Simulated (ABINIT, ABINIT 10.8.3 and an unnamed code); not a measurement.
**ZnS2 (Pa-3): one GW calculation in two programs**

Aim: repeat a many-body step on ZnS2 (Pa-3) in a second program.

Program: ABINIT 10.8.3 and the unnamed code. Level of theory: LDA and many-body steps on it, plane waves. Results are calculated unless marked as measured.

## Step 1: Starting point

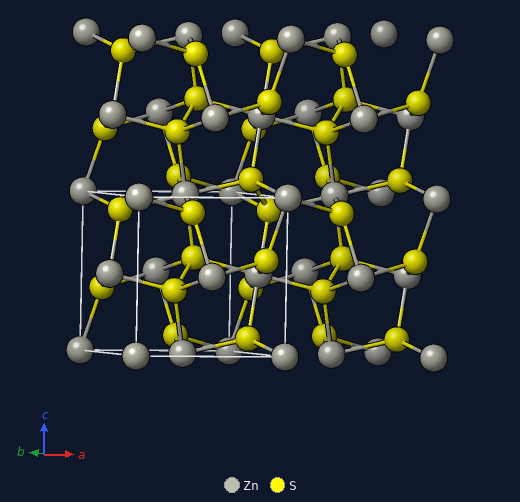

The starting structure, seen slightly off an axis (zinc light grey, sulfur yellow). 2×1×2 cells are drawn. Bonds to atoms that aren't drawn are left out. Some periodic images of atoms are drawn too.

The cell and positions are those that the Materials Project relaxed with its own functionals (PBE, PBE+U or r2SCAN), kept fixed.

## Step 2: Empty states on the mesh, 2×2×2 mesh, 771 bands

This step: ABINIT 10.8.3; DFT, LDA, plane waves, norm-conserving pseudopotentials.

The sums over transitions need many empty states on a uniform mesh; this step solves for them.

run.abi reads:

```
acell 3*1.0 Angstrom
rprim 
  5.945430460000 0.000000000000 0.000000000000
  0.000000000000 5.945430460000 0.000000000000
  0.000000000000 0.000000000000 5.945430460000
ntypat 2
znucl 30 16
natom 12
typat 1 1 1 1 2 2 2 2 2 2 2 2
xred 
  0.500000000000 0.500000000000 0.000000000000
  0.500000000000 0.000000000000 0.500000000000
  0.000000000000 0.500000000000 0.500000000000
  0.000000000000 0.000000000000 0.000000000000
  0.100246390000 0.899753610000 0.399753610000
  0.899753610000 0.399753610000 0.100246390000
  0.399753610000 0.100246390000 0.899753610000
  0.600246390000 0.600246390000 0.600246390000
  0.899753610000 0.100246390000 0.600246390000
  0.100246390000 0.600246390000 0.899753610000
  0.600246390000 0.899753610000 0.100246390000
  0.399753610000 0.399753610000 0.399753610000
pp_dirpath "pseudos"
pseudos "Zn.upf, S.upf"
ecut 30
ngkpt 2 2 2
nshiftk 1
shiftk 0 0 0
kptopt 1
chksymbreak 0
iscf -2
irdden 1
istwfk *1
nband 771
nbdbuf 70
tolwfr 1e-09
nstep 60
prtvol 0
indata_prefix "in"
outdata_prefix "out"
tmpdata_prefix "tmp"
```

On the command line:

```console
OMP_NUM_THREADS=4 mpirun -n 4 abinit run.abi > log
```

Numbers of over 12 decimals in the logs are rounded to 6 here.

What it wrote:

```text
.Version 10.8.3 of ABINIT. v10.8.2 released Aug 2026.

 Symmetries : space group Pa -3 (#205); Bravais cP (primitive cubic)
[... echo of the input left out ...]
== DATASET  1 ==================================================================
-   mpi_nproc: 4, omp_nthreads: 4 (-1 if OMP is not activated)

--- !DatasetInfo
iteration_state: {dtset: 1, }
dimensions: {natom: 12, nkpt: 4, mband: 771, nsppol: 1, nspinor: 1, nspden: 1, mpw: 11152, }
cutoff_energies: {ecut:  30.0, pawecutdg:  -1.0, }
[...]
4.46850    4.46858    4.47259    4.47261    4.47271    4.47287    4.48018    4.48486
   4.48523    4.48543    4.49639    4.49654    4.49793    4.50467    4.50670    4.51587
   4.51778    4.51996    4.54214
 prteigrs : prtvol=0 or 1, do not print more k-points.

== END DATASET(S) ==============================================================
================================================================================

 -outvars: echo values of variables after computation  --------
            nband         771
             nkpt           4
          spgroup         205
 [... the other variables as echoed above ...]

 Calculation completed.
```

Hardware: 4 MPI ranks of Arm Neoverse V2, shared host.

Numbers from this step:

- gap: 1.640 eV
- k of the valence top: 0, 0, 0
- k of the conduction bottom: 0, 0, 0
- least direct gap: 1.640 eV
- k points computed: 4
- lowest point of the top converged band, above the valence top: 110.0333 eV

On this mesh the gap is 1.640 eV.

The density comes from a self-consistent run that is not shown.

## Step 3: Screening, 2×2×2 mesh, 323 bands, screening to 176.9 eV

The RPA dielectric matrix is built and inverted for each q.

This step: RPA screening on LDA, plane waves, norm-conserving pseudopotentials.

run.abi, as its differences from that of step 2:

```diff
@@ -30,10 +30,11 @@
 chksymbreak 0
-iscf -2
-irdden 1
 istwfk *1
-nband 771
-nbdbuf 70
-tolwfr 1e-09
-nstep 60
-prtvol 0
+occopt 1
+irdwfk 1
+optdriver 3
+nband 323
+ecuteps 6.5
+inclvkb 2
+awtr 1
+symchi 1
 indata_prefix "in"
```

On the command line:

```console
OMP_NUM_THREADS=1 mpirun -n 16 abinit run.abi > log
```

What it wrote:

```text
.Version 10.8.3 of ABINIT. v10.8.2 released Aug 2026.

 Symmetries : space group Pa -3 (#205); Bravais cP (primitive cubic)
[... echo of the input left out ...]
== DATASET  1 ==================================================================
-   mpi_nproc: 16, omp_nthreads: 1 (-1 if OMP is not activated)

--- !DatasetInfo
iteration_state: {dtset: 1, }
dimensions: {natom: 12, nkpt: 4, mband: 323, nsppol: 1, nspinor: 1, nspden: 1, mpw: 11152, }
cutoff_energies: {ecut:  30.0, pawecutdg:  -1.0, }
electrons: {nelect:   1.28000000E+02, charge:   0.00000000E+00, occopt:   1.00000000E+00, tsmear:   1.00000000E-02, }

 SCREENING: Calculation of the susceptibility and dielectric matrices

 Based on a program developped by R.W. Godby, V. Olevano, G. Onida, and L. Reining.
 Incorporated in ABINIT by V. Olevano, G.-M. Rignanese, and M. Torrent.
.Using double precision arithmetic ; gwpc =  8

[... cell and pseudopotentials left out ...]
--------------------------------------------------------------------------------

 ==== K-mesh for the wavefunctions ====
 Number of points in the irreducible wedge :     4
[... list of points left out ...]
 Together with 24 symmetry operations and time-reversal symmetry
 yields     8 points in the full Brillouin Zone.

 ==== Q-mesh for the screening function ====
 Number of points in the irreducible wedge :     4
[... list of points left out ...]
 Together with 24 symmetry operations and time-reversal symmetry
 yields     8 points in the full Brillouin Zone.

 setmesh: FFT mesh size selected  =    48x   48x   48
          total number of points  =       110592

 vcoul_init : cutoff-mode = AUXILIARY_FUNCTION
 q-points for optical limit:   1
     1)      0.000010    0.000020    0.000030

- screening: taking advantage of time-reversal symmetry
- Maximum band index for partially occupied states nbvw = 64
- Remaining bands to be divided among processors   nbcw = 259
- Number of bands treated by each node ~16

 Number of electrons calculated from density =  128.0000; Expected =  128.0000
 average of density, n =  0.090253
 r_s =    1.3830
 omega_plasma =   28.9793 [eV]

 calculating chi0 at frequencies [eV] :
  1    0.000000E+00    0.000000E+00
  2    0.000000E+00    2.897926E+01

--------------------------------------------------------------------------------
  q-point number  1        q = ( 0.000000, 0.000000, 0.000000) [r.l.u.]
--------------------------------------------------------------------------------
[... chi0 elements left out ...]
 For q-point:  0.000010 0.000020 0.000030
  dielectric constant =   9.5987
  dielectric constant without local fields =  10.6343

  Average fulfillment of the sum rule on Im[epsilon] for q-point    1 :     44.34  [%]
[... wings left out ...]
  q-point number  2        q = ( 0.500000, 0.000000, 0.000000) [r.l.u.]
--------------------------------------------------------------------------------
[... chi0 elements left out ...]
  Average fulfillment of the sum rule on Im[epsilon] for q-point    2 :     46.90  [%]

 [... 2 further q-points ...]
```

Numbers from this step:

```
ε∞ with local fields, on this mesh, along the program's q direction : 9.599
the same without local fields                                       : 10.63
plasma frequency                                                    : 28.98 eV
plane waves in the screening matrix                                 : 1141
```

Local fields lower ε∞ by 10 %. On a Γ-centred mesh this coarse the value itself is usually too large, while a short band sum pulls it down.

## Step 4: ABINIT, norm-conserving, Godby-Needs plasmon pole

The self-energy is evaluated for the states that the input lists, and the levels follow from it, in one-shot runs by the linearised quasiparticle equation.

This step: G0W0 on LDA, plane waves, norm-conserving pseudopotentials.

run.abi, as its differences from that of step 3:

```diff
@@ -33,8 +33,15 @@
 irdwfk 1
-optdriver 3
+optdriver 4
 nband 323
+gwcalctyp 0
+ecutsigx 30
+symsigma 1
+nkptgw 1
+kptgw 
+  0.0000000000 0.0000000000 0.0000000000
+bdgw 
+  63 66
 ecuteps 6.5
-inclvkb 2
-awtr 1
-symchi 1
+irdscr 1
+ppmodel 1
 indata_prefix "in"
```

What it wrote:

```text
.Version 10.8.3 of ABINIT. v10.8.2 released Aug 2026.

 Symmetries : space group Pa -3 (#205); Bravais cP (primitive cubic)
[... echo of the input left out ...]
== DATASET  1 ==================================================================
-   mpi_nproc: 16, omp_nthreads: 1 (-1 if OMP is not activated)

--- !DatasetInfo
iteration_state: {dtset: 1, }
dimensions: {natom: 12, nkpt: 4, mband: 323, nsppol: 1, nspinor: 1, nspden: 1, mpw: 11152, }
cutoff_energies: {ecut:  30.0, pawecutdg:  -1.0, }
electrons: {nelect:   1.28000000E+02, charge:   0.00000000E+00, occopt:   1.00000000E+00, tsmear:   1.00000000E-02, }

 SIGMA: Calculation of the GW corrections

 Based on a program developped by R.W. Godby, V. Olevano, G. Onida, and L. Reining.
 Incorporated in ABINIT by V. Olevano, G.-M. Rignanese, and M. Torrent.
.Using double precision arithmetic ; gwpc =  8

[... cell and pseudopotentials left out ...]
--------------------------------------------------------------------------------

 ==== K-mesh for the wavefunctions ====
 Number of points in the irreducible wedge :     4
[... list of points left out ...]
 Together with 24 symmetry operations and time-reversal symmetry
 yields     8 points in the full Brillouin Zone.

 ==== Q-mesh for screening function ====
 Number of points in the irreducible wedge :     4
[... list of points left out ...]
 Together with 24 symmetry operations and time-reversal symmetry
 yields     8 points in the full Brillouin Zone.

 vcoul_init : cutoff-mode = AUXILIARY_FUNCTION
 q-points for optical limit:   1
     1)      0.000010    0.000020    0.000030
 setmesh: FFT mesh size selected  =    60x   60x   60
          total number of points  =       216000

 Number of electrons calculated from density =  128.0000; Expected =  128.0000
 average of density, n =  0.090253
 r_s =    1.3830
 omega_plasma =   28.9793 [eV]

 === KS Band Gaps ===
  >>>> For spin  1
   Minimum direct gap =   1.6397 [eV], located at k-point      :   0.0000  0.0000  0.0000
   Fundamental gap    =   1.6397 [eV], Top of valence bands at :   0.0000  0.0000  0.0000
                                       Bottom of conduction at :   0.0000  0.0000  0.0000
 SIGMA fundamental parameters:
 PLASMON POLE MODEL  1
 number of plane-waves for SigmaX                11067
 number of plane-waves for SigmaC and W           1141
 number of plane-waves for wavefunctions         11067
 number of bands                                   323
 number of independent spin polarizations            1
 number of spinorial components                      1
 number of k-points in IBZ                           4
 number of q-points in IBZ                           4
 number of symmetry operations                      24
 number of k-points in BZ                            8
 number of q-points in BZ                            8
 number of frequencies for dSigma/dE                 9
 frequency step for dSigma/dE [eV]                0.25
 number of omega for Sigma on real axis              0
 max omega for Sigma on real axis  [eV]           0.00
 zcut for avoiding poles [eV]                     0.10

 EPSILON^-1 parameters (SCR file):
 dimension of the eps^-1 matrix on file           1141
 dimension of the eps^-1 matrix used              1141
 number of plane-waves for wavefunctions         11067
 number of bands                                   323
 number of q-points in IBZ                           4
 number of frequencies                               2
 number of real frequencies                          1
 number of imag frequencies                          1

 matrix elements of self-energy operator (all in [eV])

 Perturbative Calculation

--- !SelfEnergy_ee
iteration_state: {dtset: 1, }
kpoint     : [   0.000,    0.000,    0.000, ]
spin       : 1
KS_gap     :    1.640
QP_gap     :    2.677
Delta_QP_KS:    1.037
data: !SigmaeeData |
     Band     E0 <VxcDFT>   SigX SigC(E0)      Z dSigC/dE  Sig(E)    E-E0       E
       63   5.708 -15.516 -18.122   2.085   0.783  -0.278 -15.924  -0.408   5.300
       64   5.708 -15.516 -18.122   2.085   0.783  -0.278 -15.924  -0.408   5.300
       65   7.348 -11.786  -6.981  -4.008   0.790  -0.266 -11.157   0.629   7.977
       66   7.832 -13.778  -8.628  -4.069   0.797  -0.255 -12.916   0.862   8.693

== END DATASET(S) ==============================================================
================================================================================

 -outvars: echo values of variables after computation  --------
           etotal      0.0000000000E+00
            nband         323
             nkpt           4
          spgroup         205
 [... the other variables as echoed above ...]

 Calculation completed.
```

Numbers from this step:

* G0W0 gap on the points computed: 2.677 eV
* starting gap on the mesh: 1.640 eV
* k of the valence top: 0, 0, 0
* k of the conduction bottom: 0, 0, 0
* Z at the valence top: 0.783
* Z at the conduction bottom: 0.79
* least direct G0W0 gap on the computed points: 2.677 eV

The gap on the mesh goes from 1.64 eV to 2.68 eV, a correction of +1.04 eV.

## Step 5: unnamed code, norm-conserving, Godby-Needs plasmon pole

This step: unnamed code; G0W0 on LDA, plane waves, norm-conserving pseudopotentials.

G0W0 replaces the xc potential by the self-energy, built once from these orbitals. Only a window of levels is corrected, while the sums run over the empty bands that the input names.

input.yaml reads:

```yaml
crystal:
  lattice:
    - [5.94543046, 0.0, 0.0]
    - [0.0, 5.94543046, 0.0]
    - [0.0, 0.0, 5.94543046]
  atoms:
    - { symbol: Zn, position: [0.5, 0.5, 0.0] }
    - { symbol: Zn, position: [0.5, 0.0, 0.5] }
    - { symbol: Zn, position: [0.0, 0.5, 0.5] }
    - { symbol: Zn, position: [0.0, 0.0, 0.0] }
    - { symbol: S, position: [0.10024639, 0.89975361, 0.39975361] }
    - { symbol: S, position: [0.89975361, 0.39975361, 0.10024639] }
    - { symbol: S, position: [0.39975361, 0.10024639, 0.89975361] }
    - { symbol: S, position: [0.60024639, 0.60024639, 0.60024639] }
    - { symbol: S, position: [0.89975361, 0.10024639, 0.60024639] }
    - { symbol: S, position: [0.10024639, 0.60024639, 0.89975361] }
    - { symbol: S, position: [0.60024639, 0.89975361, 0.10024639] }
    - { symbol: S, position: [0.39975361, 0.39975361, 0.39975361] }
kpoints:
  mp_grid: { grid: [2, 2, 2] }
hamiltonian:
  xc: lda
  pseudopotentials: { kind: nc, accuracy: standard }
scf:
  occupations: { method: fixed }
gw:
  n_empty_bands: 259
  ecut_chi: 176.87
  qp_bands: [v2, c2]
  qp_kpoints: [[0.0, 0.0, 0.0]]
  screening: { model: godby_needs }
  pair_densities: pseudo
  plasmon_pole_fit_frequency: 28.9793
basis:
  ecutwfc: 816.34
```

On the command line:

```console
dft run input.yaml --threads 16 --pin off --max-ram 29491MiB --backend cpu --events-out ev --progress --plain --runs-dir out
```

What it wrote:

```text
Warning: basis.ecutwfc = 816.34 eV is below the records' recommended 1142.878222 eV, and the density's cutoff is lower with it unless basis.ecutrho_ratio is high enough to keep the records' density cutoff: compare with a run at a higher cutoff
Engine: dft, aarch64-unknown-linux-gnu
Pseudopotentials: kind: nc
Pseudopotential: Zn, nc, valence charge 20, recommended cutoff 1142.878222 eV (normal), Zn.nc.paw (PseudoDojo's, or run here from an input of PseudoDojo's; its table is named by hamiltonian.pseudopotentials.accuracy)
Pseudopotential: S, nc, valence charge 6, recommended cutoff 734.707429 eV (normal), S.nc.paw (PseudoDojo's, or run here from an input of PseudoDojo's; its table is named by hamiltonian.pseudopotentials.accuracy)
Functional definition: SPW92
  exchange = slater_x
  correlation = pw_c
Crystal: 12 atoms, lattice volume = 210.160 Å³
Basis set: ecut = 816.34 eV, 11067 PW (Γ)
Bands: 77, of which v1, the nominal top of the filled ones, is band 64 counted from 1 (63 counted from 0)
Symmetry: 24 space group operations
Space group: Pa-3 (ITA 205), of the structure as read, at distance tolerance 5.9e-5 Å
k-points: 4 of 8
Non-local potential: Zn, projectors of the file, l = 0: 2, l = 1: 2, l = 2: 2
Non-local potential: S, projectors of the file, l = 0: 2, l = 1: 2, l = 2: 2
Initial density: superposition of atomic densities (chi_scale 0.1, normalization cell, long waves kept (reshape's long-wave potential 0.00 eV rms))
Initial wavefunctions: pseudopotential atomic-orbital guess
Functional: x = slater, c = lda
SCF iter   1: F=—  HF=-25151.455110 eV  |F-HF|=—  |Δ(HF+E_count)|=         —  Δρ=7.30e-2  dr2=7.49e0  ethr=3.10e-3  ⟨swp⟩=5.0  Hψ=1196  notcnv=0  defer=35
preconditioner: auto → Resta (q_TF=auto, 2.512 Å⁻¹)  ε∞=5.9  [insulator: Δε(μ)=1.710 eV  Ē_g=11.357 eV  n_scr=56 (ndim 8)  ℏωp=25.1 eV  f_vac=0.000  ε∞_Penn≈5.9]
SCF iter   2: F=—  HF=-25149.209642 eV  |F-HF|=—  |Δ(HF+E_count)|=    2.25e0  Δρ=2.82e-2  dr2=1.13e0  ethr=3.10e-3  ⟨swp⟩=3.0  Hψ=543  notcnv=0  defer=38
SCF iter   3: F=—  HF=-25148.816351 eV  |F-HF|=—  |Δ(HF+E_count)|=   3.93e-1  Δρ=7.23e-3  dr2=1.12e-1  ethr=8.86e-4  ⟨swp⟩=3.5  Hψ=527  notcnv=0  defer=38
SCF iter   4: F=—  HF=-25148.778087 eV  |F-HF|=—  |Δ(HF+E_count)|=   3.83e-2  Δρ=1.50e-3  dr2=4.69e-3  ethr=8.79e-5  ⟨swp⟩=3.2  Hψ=472  notcnv=0  defer=40
SCF iter   5: F=—  HF=-25148.777680 eV  |F-HF|=—  |Δ(HF+E_count)|=   4.07e-4  Δρ=3.75e-4  dr2=1.98e-4  ethr=3.67e-6  ⟨swp⟩=2.5  Hψ=494  notcnv=0  defer=40
SCF iter   6: F=—  HF=-25148.777712 eV  |F-HF|=—  |Δ(HF+E_count)|=   3.20e-5  Δρ=4.55e-5  dr2=2.59e-6  ethr=1.55e-7  ⟨swp⟩=3.0  Hψ=591  notcnv=0  defer=40
SCF iter   7: F=—  HF=-25148.777712 eV  |F-HF|=—  |Δ(HF+E_count)|=   7.55e-7  Δρ=8.92e-6  dr2=1.12e-7  ethr=2.02e-9  ⟨swp⟩=2.2  Hψ=490  notcnv=0  defer=37
SCF iter   8: F=-25148.777712 eV  HF=-25148.777712 eV  |F-HF|=6.62e-10  |Δ(HF+E_count)|=   1.60e-8  Δρ=1.43e-6  dr2=2.65e-9  ethr=7.81e-11  ⟨swp⟩=13.5  Hψ=1275  notcnv=0
SCF 1 converged in 8 iterations: F = -25148.777712 eV  dr2 = 2.65e-9
NSCF: frozen V_eff on 4 k-points
G₀W₀ screening: q 1/4
[... further progress lines ...]
SCF converged after 8 iterations
Free energy (F): -25148.777712 eV
Harris-Foulkes:  -25148.777712 eV  (|F-HF|=6.62e-10)
Internal energy: -25148.777712 eV  (E = F + TS)
E sigma→0 (E₀):  -25148.777712 eV
Fermi energy:    9.095759 eV
--- Per-component energies (eV) ---
  E_band       = -2405.681010
  E_kinetic    = 10874.839273
  E_local      = -25316.742441  (includes V_loc(G=0)·N_el)
  E_nonlocal   = -4901.376057
  E_hartree    = 10166.440852
  E_xc         = -3099.903194
  E_vxc        = -3395.280494  (∫ρ·V_xc dr)
  E_ewald      = -12872.036146
  E_smearing   = -0.000000  (= −TS)
  E_closure    = -0.000000  (closes the sum)
  Σ components = -25148.777712   (vs F -25148.777712, Δ=0.00e0)
--- Band table (eV) ---
  k-point 0: bands = [... 60 lower, 8.3713, 8.3713, 9.0958, 9.0958, 10.7313, 11.2143, 11.8689, 11.8689, ... 9 higher]
  k-point 1: bands = [... 60 lower, 7.2586, 7.2586, 8.8728, 8.8728, 10.9033, 10.9033, 10.9593, 10.9593, ... 9 higher]
  k-point 2: bands = [... 60 lower, 7.4200, 7.4200, 7.4200, 7.4200, 10.7561, 10.7561, 10.7561, 10.7561, ... 9 higher]
  k-point 3: bands = [... 60 lower, 6.7332, 6.7332, 6.7332, 6.7332, 10.9159, 10.9159, 10.9159, 10.9159, ... 9 higher]
--- G₀W₀: ω_p = 28.9793 eV, 8 q-points, 259 empty bands' worth ---
  eigenvalues of the whole cell's RPA ε∞ on this k-mesh (on a slab, of 1 + 4πα/V) = 9.6224, 9.6224, 9.6224; static W/v taken at q = 0 is 0.103924
  GN-PPA: 2675406/10228697 pairs with Re ω̃² < 0 across q-mesh
  bands read: the sum over 323 bands ends inside a degenerate multiplet in 4 slots, whose members it reads at an even weight; the widest, k=2: bands 321 to 324 (counted from 1) at 3/4 each
    ik  band        ε_KS         Σx   Σc(E_QP)       V_xc       Z   E_QP_lin       E_QP  E_QP is
     0    63      9.0958   -18.5041     2.4074   -15.5091  0.7778     8.5063     8.5082  root
     0    64      9.0958   -18.5041     2.4074   -15.5091  0.7778     8.5063     8.5082  root
     0    65     10.7313    -6.9803    -4.3042   -11.7837  0.7844    11.2322    11.2305  root
     0    66     11.2143    -8.6448    -4.4154   -13.7792  0.7920    11.9364    11.9332  root
```

It took 14 s on 16 threads; peak memory 2.5 GiB; 3.3 min of CPU time.

The column dr2 measures how far the density is from self-consistency, as an energy; F and HF (Harris–Foulkes) agree once it is small.

Numbers from this step:

```yaml
g0w0_gap_on_the_points_computed: 2.722 eV
starting_gap_on_the_mesh: 1.636 eV
z_at_the_valence_top: 0.7778
z_at_the_conduction_bottom: 0.7844
k_of_the_valence_top: 0, 0, 0
k_of_the_conduction_bottom: 0, 0, 0
gap_by_the_linearised_equation: 2.726 eV
```

Against G0W0 in ABINIT (2×2×2 mesh, 323 bands, screening to 176.9 eV, Godby-Needs plasmon pole), the gap moves by +0.045 eV.

[end of part 1 of 2]

[Paths, hosts, dates, memory and timing lines, banners, echoed tables and standing remarks are left out of the program output.]

[Logs are printed without paths, hosts, clocks, repeated set-up lines and the standing remarks that a program may print on its own settings, such as how far it seeks lower states.]

[Runs of the session that timed out or met a known fault of the program may be left out.]

[Hosts, paths, dates, database ids (printed as entryN), source tags and the programs' standing remarks are cut or masked in the printed files.]

[G0W0 gaps are taken among the corrected bands and points alone; a level outside them can change the order at an edge.]

[Where the unnamed code stands beside ABINIT at settings called matched, ABINIT's density can come from a denser mesh and the files from another edition; pairs whose starting gaps differed by over 0.03 eV were left out, so agreement reads better than it is.]
